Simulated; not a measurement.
# HfO2 (P2_1/c): phonons and vibrational spectra

Task: relax HfO2 (P2_1/c), then find its harmonic phonons.

Method: DFT LDA, scalar-relativistic, plane waves, PAW; PAW set soft_1.

## 1. The structure

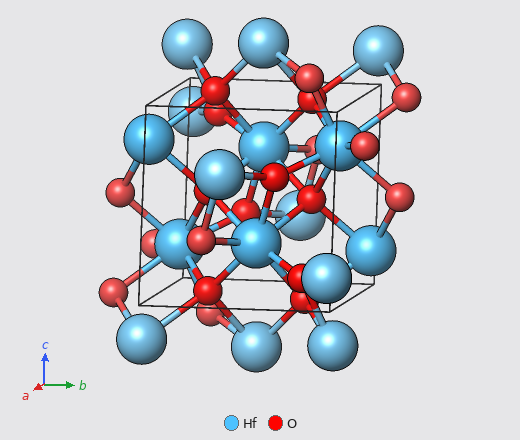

The starting structure, seen slightly off an axis (hafnium blue, oxygen red). Some periodic images of atoms are drawn too.

As a file:

```cif
data_structure
_symmetry_space_group_name_H-M 'P2_1/c'
_symmetry_Int_Tables_number 14
_cell_length_a 5.1180
_cell_length_b 5.1857
_cell_length_c 5.2841
_cell_angle_alpha 90.000
_cell_angle_beta 99.352
_cell_angle_gamma 90.000
_cell_volume 138.38
loop_
_atom_site_label
_atom_site_type_symbol
_atom_site_symmetry_multiplicity
_atom_site_Wyckoff_symbol
_atom_site_fract_x
_atom_site_fract_y
_atom_site_fract_z
_atom_site_occupancy
Hf1 Hf 4 e 0.27550 0.03970 0.20800 1
O1 O 4 e 0.44870 0.75810 0.48010 1
O2 O 4 e 0.07420 0.33160 0.34670 1
```

## 2. Bringing the structure to rest

The cell and atoms are relaxed, since residual forces and stress would shift the frequencies.

The input, input.yaml:

```yaml
crystal:
  lattice:
    - [5.118, 0.0, 0.0]
    - [0.0, 5.1857, 0.0]
    - [-0.8586630598, 0.0, 5.2138671406]
  atoms:
    - { symbol: Hf, position: [0.2755, 0.0397, 0.208] }
    - { symbol: Hf, position: [0.7245, 0.5397, 0.292] }
    - { symbol: Hf, position: [0.7245, 0.9603, 0.792] }
    - { symbol: Hf, position: [0.2755, 0.4603, 0.708] }
    - { symbol: O, position: [0.4487, 0.7581, 0.4801] }
    - { symbol: O, position: [0.5513, 0.2581, 0.0199] }
    - { symbol: O, position: [0.5513, 0.2419, 0.5199] }
    - { symbol: O, position: [0.4487, 0.7419, 0.9801] }
    - { symbol: O, position: [0.0742, 0.3316, 0.3467] }
    - { symbol: O, position: [0.9258, 0.8316, 0.1533] }
    - { symbol: O, position: [0.9258, 0.6684, 0.6533] }
    - { symbol: O, position: [0.0742, 0.1684, 0.8467] }
kpoints:
  mp_grid: { grid: [4, 4, 4] }
hamiltonian:
  xc: lda
  pseudopotentials: { kind: paw, paw: { folder: soft_1 }, xc_functional: pbe }
scf:
  occupations: { method: gaussian, width: 0.02 }
output:
  forces: true
  stress: true
  eigenvalues: true
relax:
  adjacent_minimum: "off"
  f_tol: 0.005
  max_steps: 80
  cell: { stress_tol: 0.05 }
```

Launch:

```bash
dft run input.yaml --threads 4 --pin off --max-ram 15360MiB --backend cpu --events-out ev --progress --plain --runs-dir out
```

Numbers of over 12 decimals in the logs are rounded to 6 here.

The log of the run:

```text
Engine: dft, aarch64-unknown-linux-gnu
Pseudopotentials: kind: paw
Pseudopotential: Hf, paw, valence charge 26, recommended cutoff 420 eV (normal), soft_1/Hf.paw
Pseudopotential: O, paw, valence charge 6, recommended cutoff 420 eV (normal), soft_1/O.paw
Functional definition: SPW92
  exchange = slater_x
  correlation = pw_c
Crystal: 12 atoms, lattice volume = 138.378 Å³
Basis set: ecut = 420 eV, 2699 PW (Γ)
Bands: 92, of which v1, the nominal top of the filled ones, is band 76 counted from 1 (75 counted from 0)
Symmetry: 4 space group operations
Space group: P21/c (ITA 14), of the structure as read, at distance tolerance 5.2e-5 Å
k-points: 30 of 64
Non-local potential: Hf, projectors of the file, l = 0: 3, l = 1: 2, l = 2: 2, l = 3: 3
Non-local potential: O, projectors of the file, l = 0: 2, l = 1: 2, l = 2: 1
PAW form: soft (Blöchl's): semilocal exchange-correlation on the pseudo side does not see the compensation charge
PAW frozen core: Hf, regenerated for the run's functional, and the local potential with it (the file was generated under x = pbe(κ = 0.804, μ = 0.219515), c = pbe(β = 0.066725))
PAW frozen core: O, regenerated for the run's functional, and the local potential with it (the file was generated under x = pbe(κ = 0.804, μ = 0.219515), c = pbe(β = 0.066725))
PAW one-centre angular grid: Hf, 590 points (default); XC on 64 Gauss nodes
PAW one-centre angular grid: O, 110 points (default); XC on 64 Gauss nodes
Initial density: superposition of atomic densities (chi_scale 0.1, normalization cell, long waves kept (reshape's long-wave potential 0.02 eV rms))
Initial wavefunctions: pseudopotential atomic-orbital guess
Functional: x = slater, c = lda
SCF iter   1: F=—  HF=-66378.474168 eV  |F-HF|=—  |Δ(HF+E_count)|=         —  Δρ=9.30e-2  dr2=9.94e0  ethr=3.10e-3  ⟨swp⟩=6.0  Hψ=8427  notcnv=0  defer=114
preconditioner: auto → Resta (q_TF=auto, 2.771 Å⁻¹)  ε∞=4.9  [insulator: Δε(μ)=3.003 eV  Ē_g=19.161 eV  σ=0.020 eV  W_gap=1.00  n_scr=52 (ndim 8)  ℏωp=37.9 eV  f_vac=0.008  D(μ)=0.00/eV (n_scr^D=0)  ε∞_Penn≈4.9]
SCF iter   2: F=—  HF=-66375.985890 eV  |F-HF|=—  |Δ(HF+E_count)|=    2.49e0  Δρ=4.07e-2  dr2=2.19e0  ethr=3.10e-3  ⟨swp⟩=2.9  Hψ=5607  notcnv=0  defer=297
SCF iter   3: F=—  HF=-66375.274911 eV  |F-HF|=—  |Δ(HF+E_count)|=   7.11e-1  Δρ=2.20e-2  dr2=6.96e-1  ethr=1.44e-3  ⟨swp⟩=2.0  Hψ=4318  notcnv=0  defer=297
SCF iter   4: F=—  HF=-66375.064314 eV  |F-HF|=—  |Δ(HF+E_count)|=   2.11e-1  Δρ=7.48e-3  dr2=5.64e-2  ethr=4.58e-4  ⟨swp⟩=3.0  Hψ=5075  notcnv=0  defer=297
SCF iter   5: F=—  HF=-66375.079997 eV  |F-HF|=—  |Δ(HF+E_count)|=   1.57e-2  Δρ=3.72e-3  dr2=1.95e-2  ethr=3.71e-5  ⟨swp⟩=2.0  Hψ=4632  notcnv=0  defer=303
SCF iter   6: F=—  HF=-66375.067962 eV  |F-HF|=—  |Δ(HF+E_count)|=   1.20e-2  Δρ=6.88e-4  dr2=7.29e-4  ethr=1.29e-5  ⟨swp⟩=2.0  Hψ=4940  notcnv=0  defer=303
[...]
max |Σ_I F_I| component: 8.67e-19 eV/Å
--- Stress (GPa, compression-positive) ---
       -0.009088       0.000000       0.002625
        0.000000      -0.004412       0.000000
        0.002625       0.000000       0.001551
  P = ⅓ Tr σ = -0.0040 GPa (-0.040 kbar)
--- Band table (eV; the first three rows and the last of 30) ---
  k-point 0: bands = [... 72 lower, 12.6054, 12.7549, 13.0572, 13.2184, 17.6221, 18.3583, 18.4379, 18.7364, ... 12 higher]
  k-point 1: bands = [... 72 lower, 12.3755, 12.6673, 12.8735, 13.0312, 17.7323, 18.1221, 18.3526, 18.7699, ... 12 higher]
  k-point 2: bands = [... 72 lower, 12.3374, 12.3374, 12.7440, 12.7440, 17.9035, 17.9035, 18.4600, 18.4600, ... 12 higher]
  k-point 29: bands = [... 72 lower, 12.1038, 12.1038, 12.5043, 12.5043, 17.7658, 17.7658, 18.4772, 18.4772, ... 12 higher]
--- Relaxed structure (9 steps of the walk, 9 accepted, 2 SCFs on fresh bases) ---
  F+E_penalty+E_count = -66375.21581916 eV   max|allowed force component| = 2.216e-3 eV/Å   (the final SCF, on the basis selected at the relaxed cell)
  cell:  # Å, volume = 133.4706 Å³
    - [5.047800, 0, -0.010334]
    - [0, 5.140612, 0]
    - [-0.857413, 0, 5.145373]
  atoms:
    - { symbol: Hf, position: [0.277776, 0.042760, 0.208357] }
    - { symbol: Hf, position: [0.722224, 0.542760, 0.291643] }
    - { symbol: Hf, position: [0.722224, 0.957240, 0.791643] }
    - { symbol: Hf, position: [0.277776, 0.457240, 0.708357] }
    - { symbol: O, position: [0.446270, 0.758489, 0.481267] }
    - { symbol: O, position: [0.553730, 0.258489, 0.018733] }
    - { symbol: O, position: [0.553730, 0.241511, 0.518733] }
    - { symbol: O, position: [0.446270, 0.741511, 0.981267] }
    - { symbol: O, position: [0.072897, 0.340843, 0.337769] }
    - { symbol: O, position: [0.927103, 0.840843, 0.162231] }
    - { symbol: O, position: [0.927103, 0.659157, 0.662231] }
    - { symbol: O, position: [0.072897, 0.159157, 0.837769] }
```

Wall time 86 s (4 threads of Arm Neoverse V1, shared host); peak memory 0.73 GiB; 5.6 min of CPU time.

Relaxation path:

| step | energy less that of the first step (eV) | largest force component (eV/Å) | pressure (GPa) | volume (Å³) |
| --- | --- | --- | --- | --- |
| 1 | 0.0000 | 0.3767 | -7.76 | 138.38 |
| 2 | -0.1376 | 0.2480 | 1.87 | 132.79 |
| 3 | -0.1593 | 0.0811 | 0.21 | 133.80 |
| 4 | -0.1620 | 0.0486 | -0.04 | 133.78 |
| 5 | -0.1645 | 0.0306 | -0.05 | 133.63 |
| 6 | -0.1648 | 0.0097 | 0.00 | 133.63 |
| 7 | -0.1649 | 0.0008 | 0.00 | 133.63 |
| 8 | -0.1468 | 0.0022 | -0.23 | 133.63 |
| 9 | -0.1476 | 0.0051 | 0.02 | 133.47 |
| 10 | -0.1476 | 0.0022 | 0.00 | 133.47 |
| 11 | -0.1471 | 0.0022 | 0.00 | 133.47 |

The log counts 2 steps on a newly chosen plane-wave basis, not all of them marked here; energy and pressure can jump at such steps.

The run keeps the 4 symmetry operations that it works with, so distortions that break them were not tested.

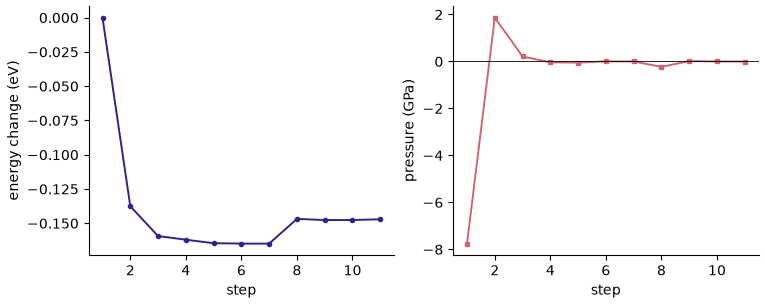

Energy and pressure along the relaxation.

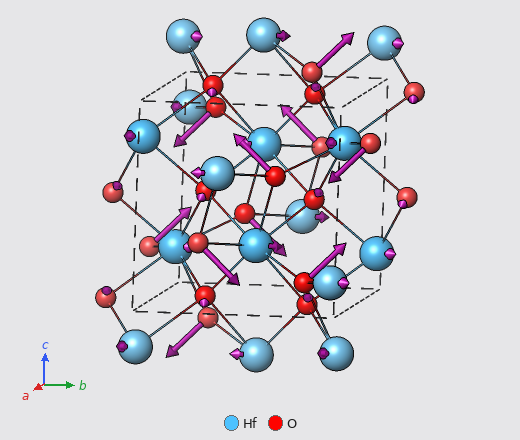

Displacements in the relaxation, exaggerated, measured against the changing cell; the longest in the cell stands for 0.07 Å. Some periodic images of atoms are drawn too.

| cell as run | before | after | change |
| --- | --- | --- | --- |
| a (Å) | 5.118 | 5.048 | -1.4 % |
| b (Å) | 5.186 | 5.141 | -0.9 % |
| c (Å) | 5.284 | 5.216 | -1.3 % |
| β (°) | 99.35 | 99.58 | +0.2 % |
| volume (Å³/atom) | 11.53 | 11.12 | -3.5 % |

The atoms that moved most (Å, as changes of fractional coordinates times the final cell):

| atom | dx | dy | dz | length |
| --- | --- | --- | --- | --- |
| O10 | -0.001 | 0.048 | 0.046 | 0.066 |
| O11 | -0.001 | -0.048 | 0.046 | 0.066 |
| O12 | 0.001 | -0.048 | -0.046 | 0.066 |
| O9 | 0.001 | 0.048 | -0.046 | 0.066 |
| Hf4 | 0.011 | -0.016 | 0.002 | 0.019 |
| Hf2 | -0.011 | 0.016 | -0.002 | 0.019 |
| Hf1 | 0.011 | 0.016 | 0.002 | 0.019 |
| Hf3 | -0.011 | -0.016 | -0.002 | 0.019 |

A gap read on the k-mesh alone can miss the band edges.

This step gave:

```
pressure           : -0.003983 GPa
gap on the k-mesh  : 3.945 eV
volume per atom    : 11.12 Å³
direct gap on mesh : 4.049 eV
```

In this step the volume went from 11.53 to 11.12 Å³/atom.

## 3. Tight relaxation

Phonons need a cell at rest on their own settings, so the relaxation is repeated with tight tolerances on forces and stress on the k mesh and occupations of the first response run.

The input, input.yaml:

```yaml
crystal:
  lattice:
    - [5.0477996201, 0.0, -0.0103337428]
    - [0.0, 5.1406115349, 0.0]
    - [-0.8574126278, 0.0, 5.145372508]
  atoms:
    - { symbol: Hf, position: [0.2777762682, 0.0427603739, 0.2083570886] }
    - { symbol: Hf, position: [0.7222237318, 0.5427603739, 0.2916429114] }
    - { symbol: Hf, position: [0.7222237318, 0.9572396261, 0.7916429114] }
    - { symbol: Hf, position: [0.2777762682, 0.4572396261, 0.7083570886] }
    - { symbol: O, position: [0.4462702717, 0.7584894268, 0.4812670028] }
    - { symbol: O, position: [0.5537297283, 0.2584894268, 0.0187329972] }
    - { symbol: O, position: [0.5537297283, 0.2415105732, 0.5187329972] }
    - { symbol: O, position: [0.4462702717, 0.7415105732, 0.9812670028] }
    - { symbol: O, position: [0.0728965327, 0.3408429784, 0.3377691343] }
    - { symbol: O, position: [0.9271034673, 0.8408429784, 0.1622308657] }
    - { symbol: O, position: [0.9271034673, 0.6591570216, 0.6622308657] }
    - { symbol: O, position: [0.0728965327, 0.1591570216, 0.8377691343] }
kpoints:
  mp_grid: { grid: [4, 4, 4] }
hamiltonian:
  xc: lda
  pseudopotentials: { kind: paw, paw: { folder: soft_1 }, xc_functional: pbe }
scf:
  occupations: { method: fixed }
output:
  forces: true
  stress: true
  eigenvalues: true
relax:
  adjacent_minimum: "off"
  f_tol: 0.001
  max_steps: 60
  cell: { stress_tol: 0.01 }
```

The log of the run:

```text
[...]
Crystal: 12 atoms, lattice volume = 133.471 Å³
Basis set: ecut = 420 eV, 2599 PW (Γ)
Bands: 92, of which v1, the nominal top of the filled ones, is band 76 counted from 1 (75 counted from 0)
[... 1 set-up line as in the run before ...]
[...]
k-points: 30 of 64
[...]
SCF iter   1: F=—  HF=-66378.702903 eV  |F-HF|=—  |Δ(HF+E_count)|=         —  Δρ=9.37e-2  dr2=9.95e0  ethr=3.10e-3  ⟨swp⟩=4.4  Hψ=7776  notcnv=0  defer=375
[...]
- { symbol: Hf, position: [0.722233, 0.957242, 0.791660] }
    - { symbol: Hf, position: [0.277767, 0.457242, 0.708340] }
    - { symbol: O, position: [0.446267, 0.758505, 0.481260] }
    - { symbol: O, position: [0.553733, 0.258505, 0.018740] }
    - { symbol: O, position: [0.553733, 0.241495, 0.518740] }
    - { symbol: O, position: [0.446267, 0.741495, 0.981260] }
    - { symbol: O, position: [0.072890, 0.340826, 0.337760] }
    - { symbol: O, position: [0.927110, 0.840826, 0.162240] }
    - { symbol: O, position: [0.927110, 0.659174, 0.662240] }
    - { symbol: O, position: [0.072890, 0.159174, 0.837760] }
[key lines of the parts left out:]
P = ⅓ Tr σ = -0.0013 GPa (-0.013 kbar)
```

Wall time 55 s (4 threads); peak memory 0.72 GiB; 3.6 min of CPU time.

Little changed from the start: no atom moved by 0.005 Å and no cell edge by 0.1 %.

Numbers from this step:

```
pressure : -0.001327 GPa
```

The largest force component left is 0.26 meV/Å and the pressure is -0.001 GPa, within the tolerances set. The cell now holds 11.12 Å³/atom.

## 4. Linear response at the zone centre

The zone centre is the only wavevector solved here; it holds the modes that light can see, as far as symmetry allows. No field response is asked.

The input, input.yaml:

```yaml
crystal:
  lattice:
    - [5.0477867437, 0.0, -0.0103227367]
    - [0.0, 5.1406316248, 0.0]
    - [-0.857399291, 0.0, 5.145338689]
  atoms:
    - { symbol: Hf, position: [0.2777668036, 0.0427575854, 0.2083402429] }
    - { symbol: Hf, position: [0.7222331964, 0.5427575854, 0.2916597571] }
    - { symbol: Hf, position: [0.7222331964, 0.9572424146, 0.7916597571] }
    - { symbol: Hf, position: [0.2777668036, 0.4572424146, 0.7083402429] }
    - { symbol: O, position: [0.4462666923, 0.7585054525, 0.4812599925] }
    - { symbol: O, position: [0.5537333077, 0.2585054525, 0.0187400075] }
    - { symbol: O, position: [0.5537333077, 0.2414945475, 0.5187400075] }
    - { symbol: O, position: [0.4462666923, 0.7414945475, 0.9812599925] }
    - { symbol: O, position: [0.0728901614, 0.3408263923, 0.337760018] }
    - { symbol: O, position: [0.9271098386, 0.8408263923, 0.162239982] }
    - { symbol: O, position: [0.9271098386, 0.6591736077, 0.662239982] }
    - { symbol: O, position: [0.0728901614, 0.1591736077, 0.837760018] }
kpoints:
  mp_grid: { grid: [4, 4, 4] }
hamiltonian:
  xc: lda
  pseudopotentials: { kind: paw, paw: { folder: soft_1 }, xc_functional: pbe }
scf:
  occupations: { method: fixed }
output:
  eigenvalues: true
phonons:
  method: dfpt
```

The log of the run:

```text
[...]
Crystal: 12 atoms, lattice volume = 133.470 Å³
Basis set: ecut = 420 eV, 2599 PW (Γ), exchange–correlation on 72×72×72 points (8 copies of the dense FFT grid, shifted against one another)
Bands: 92, of which v1, the nominal top of the filled ones, is band 76 counted from 1 (75 counted from 0)
[... 1 set-up line as in the run before ...]
k-points: 36 of 64 (irreducible under 1 space group operation, time reversal used)
[...]
SCF iter   1: F=—  HF=-66378.702966 eV  |F-HF|=—  |Δ(HF+E_count)|=         —  Δρ=9.37e-2  dr2=9.95e0  ethr=3.10e-3  ⟨swp⟩=4.4  Hψ=9340  notcnv=0  defer=449
[...]
SCF iter  13: F=-66375.215830 eV  HF=-66375.215830 eV  |F-HF|=1.46e-11  |Δ(HF+E_count)|=  2.91e-11  Δρ=2.11e-7  dr2=5.85e-11  ethr=1.00e-12  ⟨swp⟩=15.2  Hψ=23799  notcnv=0
SCF 1 converged in 13 iterations: F = -66375.215830 eV  dr2 = 5.85e-11
[...]
NSCF: frozen V_eff on 30 k-points
[...]
DFPT response loops at q = (0, 0, 0) (fractional): preconditioner auto → Resta (q_TF=auto, 2.788 Å⁻¹)  ε∞=3.9 (no band partly filled); β = 1.00, the filter's whole step (`scf.mixing.beta` (0.50) is not read by the response loops at its default; to damp them type it under 1.00, their step now; it binds the ground state too); Anderson in place of MSR1; while a model of the screening serves, it and β = 1 on shorter waves in the place of filter and β
SCF converged after 13 iterations
Free energy (F): -66375.215830 eV
[...]
Internal energy: -66375.215830 eV  (E = F + TS)
E sigma→0 (E₀):  -66375.215830 eV
Fermi energy:    13.218277 eV
[...]
--- Band table (eV; the first three rows and the last of 36) ---
  k-point 0: bands = [... 72 lower, 12.6054, 12.7549, 13.0572, 13.2183, 17.6221, 18.3581, 18.4383, 18.7368, ... 12 higher]
  k-point 1: bands = [... 72 lower, 12.3753, 12.6673, 12.8735, 13.0310, 17.7324, 18.1226, 18.3523, 18.7697, ... 12 higher]
  k-point 2: bands = [... 72 lower, 12.3375, 12.3375, 12.7439, 12.7439, 17.9040, 17.9040, 18.4598, 18.4598, ... 12 higher]
  k-point 35: bands = [... 72 lower, 12.1039, 12.1039, 12.5042, 12.5042, 17.7659, 17.7659, 18.4775, 18.4775, ... 12 higher]
--- Phonons (Γ-DFPT): 9 representative perturbations + reference (Σ response iterations 60) ---
  ASR residual: 3.482e-5 → 0.000e0 eV/Å²; symmetrization residual: 2.995e-6 eV/Å²
  ASR residual per site (eV/Å²): 2.20e-5 2.20e-5 2.20e-5 2.20e-5 3.48e-5 3.48e-5 3.48e-5 3.48e-5 2.79e-5 2.79e-5 2.79e-5 2.79e-5
  Γ frequencies (cm⁻¹): 0.00 0.00 0.00 123.32 131.81 134.99 135.67 148.67 167.80 183.84 235.91 243.77 253.94 255.34 255.35 319.66 331.21 342.29 345.48 360.25 389.92 404.31 404.70 411.50 492.37 499.15 510.22 516.51 552.68 572.49 609.31 634.32 657.87 668.36 736.14 771.83
  non-analytic LO–TO correction: not included (Born effective charges unavailable; polar crystals: no LO–TO splitting at Γ)
```

It took 3.9 min on 4 threads; peak memory 5.2 GiB; 14 min of CPU time.

In the SCF lines HF is the Harris–Foulkes energy and dr2 the Hartree energy of the density residual, in eV; the loop may stop once dr2 is under the threshold and the program's other checks hold. Hψ counts applications of the Hamiltonian.

Numbers from this step:

* sum-rule residual before enforcement: 3.48e-5 eV/Å²
* point group: 2/m
* highest optical mode at the zone centre (no LO-TO term): 771.8 cm⁻¹
* lowest optical zone-centre mode: 123.3 cm⁻¹

Without the LO-TO term. Patterns of degenerate modes are one choice out of their space. The modes at Γ (shares of kinetic energy by element, %); the lowest 24 and highest 6 of 36:

| mode | frequency (cm⁻¹) | symmetry | Hf % | O % |
| --- | --- | --- | --- | --- |
| 1 | 0.0 | acoustic | 85 | 15 |
| 2 | 0.0 | acoustic | 85 | 15 |
| 3 | 0.0 | acoustic | 85 | 15 |
| 4 | 123.3 | Ag | 25 | 75 |
| 5 | 131.8 | Bg | 99 | 1 |
| 6 | 135.0 | Au | 99 | 1 |
| 7 | 135.7 | Ag | 96 | 4 |
| 8 | 148.7 | Ag | 76 | 24 |
| 9 | 167.8 | Bg | 98 | 2 |
| 10 | 183.8 | Au | 98 | 2 |
| 11 | 235.9 | Bu | 20 | 80 |
| 12 | 243.8 | Bg | 100 | 0 |
| 13 | 253.9 | Bu | 77 | 23 |
| 14 | 255.3 | Au | 7 | 93 |
| 15 | 255.3 | Ag | 96 | 4 |
| 16 | 319.7 | Bu | 10 | 90 |
| 17 | 331.2 | Bg | 2 | 98 |
| 18 | 342.3 | Ag | 4 | 96 |
| 19 | 345.5 | Bu | 10 | 90 |
| 20 | 360.2 | Au | 6 | 94 |
| 21 | 389.9 | Ag | 1 | 99 |
| 22 | 404.3 | Bg | 0 | 100 |
| 23 | 404.7 | Bu | 12 | 88 |
| 24 | 411.5 | Au | 3 | 97 |
| 31 | 609.3 | Au | 1 | 99 |
| 32 | 634.3 | Bg | 0 | 100 |
| 33 | 657.9 | Au | 0 | 100 |
| 34 | 668.4 | Ag | 1 | 99 |
| 35 | 736.1 | Bu | 1 | 99 |
| 36 | 771.8 | Bg | 1 | 99 |

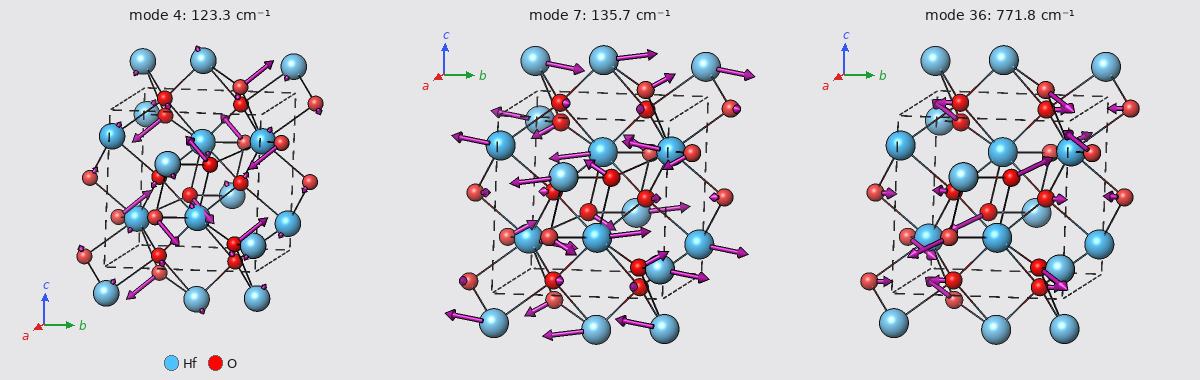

Displacement patterns of modes 4, 7 and 36 at Γ; arrows are exaggerated. Some periodic images of atoms are drawn too.

Before it was imposed, the acoustic sum rule was missed by 3.5e-5 eV/Å². Small misses are needed for a sound result but don't prove that mesh and cutoff are converged. The lowest optical mode is real, 123 cm⁻¹.

## 5. Summary of results

```json
{
  "space group after relaxation (within 0.01 Å)": "P2_1/c",
  "volume per atom": "11.1 Å³",
  "gap on the k-mesh": "3.94 eV",
  "highest optical mode at the zone centre (no LO-TO term)": "772 cm⁻¹",
  "lowest optical zone-centre mode": "123 cm⁻¹",
  "imaginary modes at Γ (the only wavevector solved)": "none"
}
```

In words: The structure is stable against zone-centre distortions, since no mode there is imaginary; other wavevectors were not solved, so zone-boundary instabilities are untested. Without the field, the optical modes at Γ span 123 to 772 cm⁻¹. No dispersion was computed. The highest mode in this list at Γ, 771.8 cm⁻¹, is mostly motion of O (99 % of the kinetic energy). Spin-orbit coupling is left out, which can matter for the heavy elements here. The PAW files were made for PBE and serve the other functionals too. These are harmonic frequencies at zero temperature: anharmonic shifts, linewidths and thermal expansion are left out.

[Logs are printed without paths, hosts, clocks, repeated set-up lines and the standing remarks that a program may print on its own settings, such as how far it seeks lower states.]

[Hosts, paths, dates, database ids (printed as entryN), source tags and the programs' standing remarks are cut or masked in the printed files.]
